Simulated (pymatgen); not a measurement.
# X-ray and neutron powder patterns of AgAu₃

AgAu₃ in the cubic space group Pm3̄m, a = 4.122 Å (computed by DFT). Both patterns were computed from this one structure by kinematic theory, for Cu Kα radiation (1.5418 Å) and neutrons of 1 Å (nuclear scattering alone). The axis Q = 4π sin θ/λ doesn’t depend on the wavelength, so lines of the same planes stand at the same place.

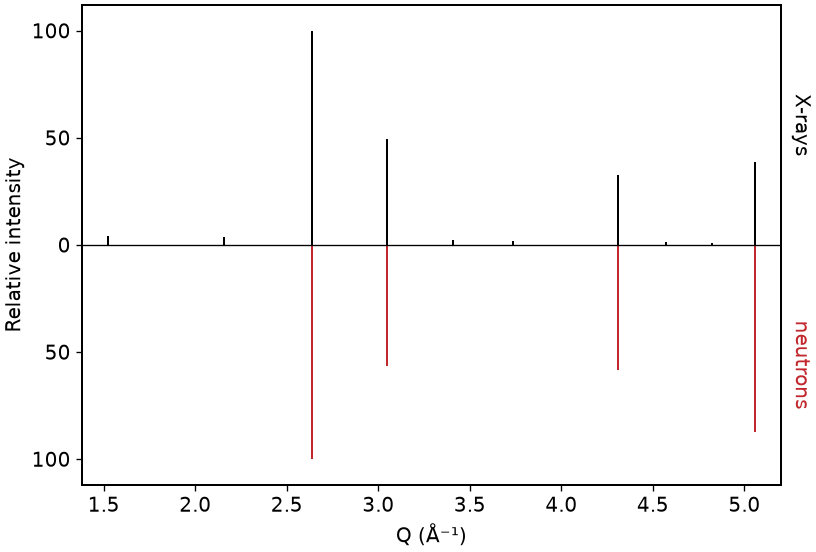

(111), at d = 2.380 Å, is the strongest line with both in the range shown. (311) goes from 39 % with X-rays to 87 % with neutrons. X-rays scatter from electrons, so Au with 79 of them outweighs Ag with 47, and the atoms' scattering falls off towards high Q. Neutrons scatter from nuclei, without such a fall-off, and with scattering lengths that have nothing to do with the number of electrons: 7.6 fm for Au and 5.9 fm for Ag. Both patterns are scaled to their strongest line in the range shown; lines under about 1 % are missing. Whether AgAu₃ takes this structure at room conditions isn't tested here.

What the underlying runs cost (pymatgen, AgAu3), all on 1 thread of Arm Neoverse V1, shared host:

| run | wall time |
| --- | --- |
| X-ray powder pattern | 1.5 s |
| neutron powder pattern | 1.6 s |
